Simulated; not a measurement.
Single-point calculation of Rb$_{2}$Te

System: Rb$_{2}$Te (Fm-3m, 3 atoms in the cell).
Method: DFT, PBEsol, all-electron LAPW, scalar-relativistic; levels at fixed fractional wave vectors of a strained or displaced cell, no spin polarisation.

The structure derives from a Materials Project entry. It belongs to a series of runs on one base structure; here: all lengths changed by +0.5 %. Figures and captions count atoms from 1; the log counts them from 0 in places.

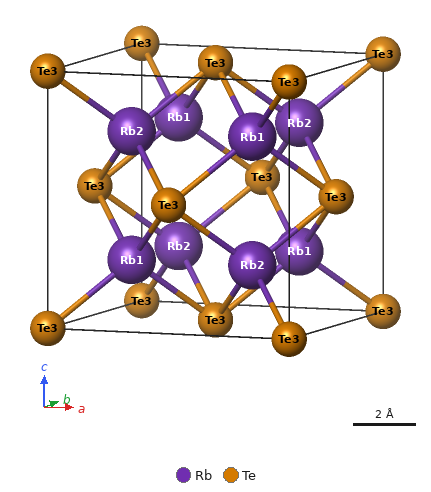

**Figure 1.** The structure as given in the input (ball-and-stick view of the cell 4 times as large as that of the calculation, set on its symmetry axes, seen slightly off an axis; atoms are numbered from 1 in the order of the input). An atom can appear more than once, as a periodic image.

Input file
```yaml
crystal:
  lattice:
    - [0.0, 4.23396958369, 4.23396958369]
    - [4.23396958369, 0.0, 4.23396958369]
    - [4.23396958369, 4.23396958369, 0.0]
  atoms:
    - { symbol: Rb, position: [0.25, 0.25, 0.25] }
    - { symbol: Rb, position: [0.75, 0.75, 0.75] }
    - { symbol: Te, position: [0.0, 0.0, 0.0] }
kpoints:
  mp_grid: { grid: [6, 6, 6] }
scf:
  occupations: { method: fixed }
  convergence: { dr2_threshold: 1.0e-10 }
hamiltonian:
  xc: pbesol
  pseudopotentials: { kind: all_electron, lapw: { basis_error: 0.0005 } }
output:
  forces: true
  stress: true
  eigenstates:
    kpoints:
      - [0.0, 0.0, 0.0]
      - [0.0, -0.5, -0.5]
      - [-0.5, 0.0, -0.5]
      - [-0.5, -0.5, 0.0]
      - [-0.5, 0.0, 0.0]
      - [0.0, -0.5, 0.0]
      - [0.0, 0.0, -0.5]
      - [-0.5, -0.5, -0.5]
  eigenvalues: true
```

Machine: 2 threads of Arm Neoverse N1, 24 GiB of memory available, shared host.

Launched with:
```bash
dft run input.yaml --threads 2 --pin off --max-ram 6144MiB --backend cpu --events-out ev --progress --plain --runs-dir out
```

Log
```
LAPW: plane waves up to 5.590 Å⁻¹, error target 5.0e-4 eV per atom; small_component_spin mean_spin; Rb in spheres of 1.802 Å, 25 of its electrons in bands, Dirac shells []; Te in spheres of 1.865 Å, 24 of its electrons in bands, Dirac shells [] (how accurate: hamiltonian.pseudopotentials.lapw.basis_error, Limitations)
Engine: dft, aarch64-unknown-linux-gnu
Pseudopotentials: kind: all_electron
Pseudopotential: Rb, LAPW, valence charge 25, lapw/all_electron/scalar/gaussian/Rb, Koelling and Harmon's equation, gaussian nucleus
Pseudopotential: Te, LAPW, valence charge 24, lapw/all_electron/scalar/gaussian/Te, Koelling and Harmon's equation, gaussian nucleus
Functional definition: PBEsol
  exchange = pbesol_x
  correlation = pbesol_c
davidson cushion auto → on  (no smearing: the cushion is to keep the highest requested band from converging to the state above it; pin scf.eigensolver.cushion to override)
Crystal: 3 atoms, lattice volume = 151.800 Å³
Basis set: ecut = 119.0744350251293 eV, 459 PW (Γ), exchange–correlation at level 2
Bands: 45, of which v1, the nominal top of the filled ones, is band 37 counted from 1 (36 counted from 0)
Symmetry: 48 space group operations
Space group: Fm-3m (ITA 225), of the structure as read, at distance tolerance 5.3e-5 Å
k-points: 16 of 216
Non-local potential: Rb, projectors of the file, none
Non-local potential: Te, projectors of the file, none
Initial density: superposition of atomic densities (chi_scale 0.1, normalization cell, long waves kept (reshape's long-wave potential 0.00 eV rms))
Initial wavefunctions: plane waves of lowest kinetic energy (no species holds an atomic orbital)
Functional: x = pbesol(κ = 0.804, μ = 0.12345679012345678), c = pbesol(β = 0.046)
iter 1 solved again at ethr=2.47e-3 eV; its pass at ethr=1.00e-1 eV (dr2=1.83e0 eV) is discarded
SCF iter   1: F=—  HF=-346954.187664 eV  |F-HF|=—  |Δ(HF+E_count)|=         —  Δρ=1.63e-2  dr2=1.83e0  ethr=2.47e-3  ⟨swp⟩=2.0  Hψ=4146  notcnv=0
preconditioner: auto → Resta (q_TF=auto, 2.420 Å⁻¹)  ε∞=2.1  [insulator: Δε(μ)=2.807 eV  Ē_g=12.613 eV  n_scr=26 (ndim 8)  ℏωp=13.5 eV  f_vac=0.276  ε∞_Penn≈2.1]
SCF iter   2: F=—  HF=-346953.463342 eV  |F-HF|=—  |Δ(HF+E_count)|=   7.24e-1  Δρ=6.66e-3  dr2=3.27e-1  ethr=2.47e-3  ⟨swp⟩=2.8  Hψ=2234  notcnv=0
SCF iter   3: F=—  HF=-346953.432400 eV  |F-HF|=—  |Δ(HF+E_count)|=   3.09e-2  Δρ=3.59e-3  dr2=9.65e-2  ethr=4.42e-4  ⟨swp⟩=2.0  Hψ=2151  notcnv=0
iter 4 solved again at ethr=2.48e-6 eV; its pass at ethr=1.30e-4 eV (dr2=1.83e-3 eV) is discarded
SCF iter   4: F=—  HF=-346953.442493 eV  |F-HF|=—  |Δ(HF+E_count)|=         —  Δρ=7.66e-4  dr2=1.83e-3  ethr=2.48e-6  ⟨swp⟩=2.4  Hψ=3968  notcnv=0
the basis was enlarged: its passes take 267.7 KiB over the memory plan, 2 of 2 planned eigensolver slots
SCF iter   5: F=—  HF=-346953.442979 eV  |F-HF|=—  |Δ(HF+E_count)|=   4.86e-4  Δρ=2.63e-4  dr2=3.06e-4  ethr=2.48e-6  ⟨swp⟩=4.0  Hψ=2576  notcnv=0
SCF iter   6: F=—  HF=-346953.443949 eV  |F-HF|=—  |Δ(HF+E_count)|=   9.70e-4  Δρ=8.54e-5  dr2=4.34e-5  ethr=4.13e-7  ⟨swp⟩=4.0  Hψ=2625  notcnv=0
SCF iter   7: F=—  HF=-346953.444149 eV  |F-HF|=—  |Δ(HF+E_count)|=   2.00e-4  Δρ=3.07e-5  dr2=5.68e-6  ethr=5.86e-8  ⟨swp⟩=4.1  Hψ=2672  notcnv=0
SCF iter   8: F=—  HF=-346953.444164 eV  |F-HF|=—  |Δ(HF+E_count)|=   1.49e-5  Δρ=9.70e-6  dr2=2.72e-7  ethr=7.67e-9  ⟨swp⟩=4.1  Hψ=2679  notcnv=0
SCF iter   9: F=—  HF=-346953.444166 eV  |F-HF|=—  |Δ(HF+E_count)|=   1.59e-6  Δρ=2.99e-6  dr2=1.68e-8  ethr=3.68e-10  ⟨swp⟩=4.4  Hψ=2727  notcnv=0
SCF iter  10: F=—  HF=-346953.444166 eV  |F-HF|=—  |Δ(HF+E_count)|=   1.41e-7  Δρ=4.20e-7  dr2=3.85e-10  ethr=2.27e-11  ⟨swp⟩=4.6  Hψ=2772  notcnv=0
SCF iter  11: F=-346953.444166 eV  HF=-346953.444166 eV  |F-HF|=4.66e-10  |Δ(HF+E_count)|=  3.49e-10  Δρ=1.23e-7  dr2=3.17e-11  ethr=7.68e-12 (applied; sched 1.00e-12)  ⟨swp⟩=3.8  Hψ=2532  notcnv=0
SCF 1 converged in 11 iterations: F = -346953.444166 eV  dr2 = 3.17e-11
```

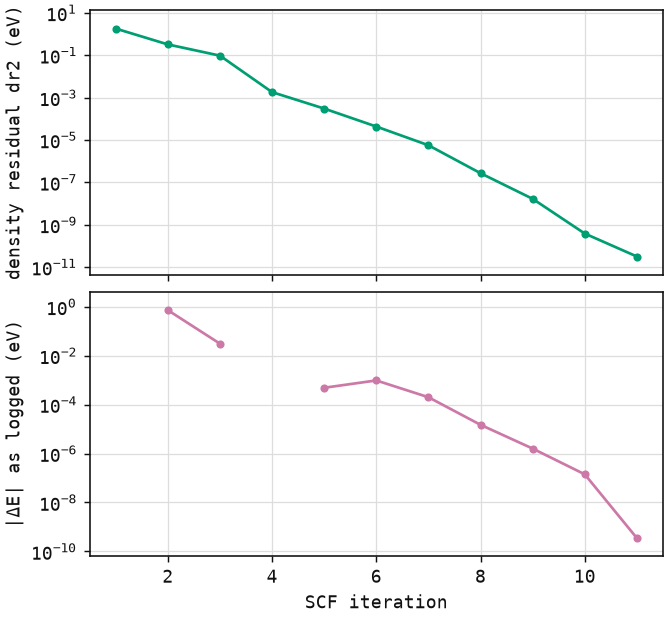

**Figure 2.** Convergence of the self-consistent field: density residual dr2 and size of the energy change against the SCF iteration. The residual falls at every step.

```
NSCF: frozen V_eff on 8 k-points
SCF converged after 11 iterations
Free energy (F): -346953.444166 eV
Harris-Foulkes:  -346953.444166 eV  (|F-HF|=4.66e-10)
Internal energy: -346953.444166 eV  (E = F + TS)
E sigma→0 (E₀):  -346953.444166 eV
Fermi energy:    4.059593 eV
--- Per-component energies (eV) ---
  E_band       = -5838.404353
  E_kinetic    = 361847.495235
  E_xc         = -10099.904884
  E_electrostatic = -698701.034517  (all electrons and nuclei)
  E_smearing   = -0.000000  (= −TS)
  E_closure    = 0.000000  (closes the sum)
  E_atoms      = -346944.981757  (free atoms, spherical and without spin; not in F)
  Σ components = -346953.444166   (vs F -346953.444166, Δ=0.00e0)
  Basis errors (estimates in eV, not in F): energy 2.1e-4 per atom: plane waves 1.9e-4 (1.0e-4 summed), levels above the bands 0.0e0, relativity 1.2e-8, radial functions 2.3e-5, core shells 1.6e-8; eigenvalues (radial functions only) 1.1e-6; not estimated: angular momenta, meshes, grids; target (lapw.basis_error) 5.0e-4; muffin-tin radii Rb 1.802 Å, Te 1.865 Å
--- Forces (eV/Å), atoms counted from 1 ---
  atom   1  Rb    -0.00000000     0.00000000    -0.00000000
  atom   2  Rb     0.00000000    -0.00000000    -0.00000000
  atom   3  Te    -0.00000000    -0.00000000     0.00000000
  max |Σ_I F_I| component: 2.31e-18 eV/Å
--- Stress (GPa, compression-positive) ---
       -0.155208       0.000000       0.000000
        0.000000      -0.155208      -0.000000
        0.000000      -0.000000      -0.155208
  P = ⅓ Tr σ = -0.1552 GPa (-1.552 kbar)
--- Band table (eV; the first three rows and the last of 16) ---
  k-point 0: bands = ["-214.8538", "-214.8538", "-214.8538", "-214.8538", "-214.8538", "-214.8538", "-152.6039", "-102.7049", "-102.7049", "-102.7049", "-94.2673", "-94.2673", "-94.2673", "-94.2673", "-94.2667", "-94.2667", "-94.2667", "-94.2667", "-94.2667", "-94.2667", "-30.1450", "-30.1450", "-30.1450", "-30.1413", "-30.1413", "-22.2744", "-22.2321", "-6.4844", "-6.4844", "-6.4844", "-6.2892", "-6.2892", "-6.2892", "-4.5320", "3.8289", "3.8289", "3.8289", "5.9405", "8.4037", "8.4037", "10.5032", "10.5032", "10.5032", "10.7837", "10.7837"]
  k-point 1: bands = ["-214.8538", "-214.8538", "-214.8538", "-214.8538", "-214.8538", "-214.8538", "-152.6039", "-102.7049", "-102.7049", "-102.7049", "-94.2673", "-94.2673", "-94.2673", "-94.2673", "-94.2667", "-94.2667", "-94.2667", "-94.2667", "-94.2667", "-94.2667", "-30.1450", "-30.1450", "-30.1450", "-30.1413", "-30.1413", "-22.2714", "-22.2348", "-6.4817", "-6.4731", "-6.4731", "-6.3362", "-6.3040", "-6.3040", "-4.4705", "3.6635", "3.8629", "3.8629", "6.4474", "8.4524", "8.4524", "9.8715", "10.2673", "10.5192", "10.5192", "10.7708"]
  k-point 2: bands = ["-214.8538", "-214.8538", "-214.8538", "-214.8538", "-214.8538", "-214.8538", "-152.6039", "-102.7049", "-102.7049", "-102.7049", "-94.2673", "-94.2673", "-94.2673", "-94.2673", "-94.2667", "-94.2667", "-94.2667", "-94.2667", "-94.2667", "-94.2667", "-30.1450", "-30.1450", "-30.1450", "-30.1413", "-30.1413", "-22.2634", "-22.2423", "-6.4977", "-6.4412", "-6.4412", "-6.3988", "-6.3430", "-6.3430", "-4.3591", "3.4877", "3.9322", "3.9322", "7.3367", "8.6152", "8.6152", "8.8907", "9.9938", "10.3354", "10.3354", "10.7080"]
  k-point 15: bands = ["-214.8538", "-214.8538", "-214.8538", "-214.8538", "-214.8538", "-214.8538", "-152.6039", "-102.7049", "-102.7049", "-102.7049", "-94.2673", "-94.2673", "-94.2673", "-94.2673", "-94.2667", "-94.2667", "-94.2667", "-94.2667", "-94.2667", "-94.2667", "-30.1450", "-30.1450", "-30.1450", "-30.1413", "-30.1413", "-22.2561", "-22.2490", "-6.6876", "-6.5528", "-6.4702", "-6.3294", "-6.2501", "-6.2373", "-4.2610", "3.4423", "3.8411", "4.0525", "7.1375", "8.3094", "9.0278", "9.6574", "9.7996", "10.2806", "10.6291", "10.9828"]
```

Key numbers

| quantity | value |
| --- | --- |
| outcome | converged |
| space group (tolerance 0.01 Å) | Fm-3m (225) |
| electrons in bands (core shells apart) | 74 |
| free energy | −346953.4442 eV |
| Fermi energy | 4.060 eV |
| gap on the k-point mesh | 1.88 eV |
| pressure | −0.16 GPa |
| largest force (length of the vector) | under 0.001 eV/Å |
| wall time | 14 s (CPU time 26 s) |
| peak memory | 0.32 GiB |
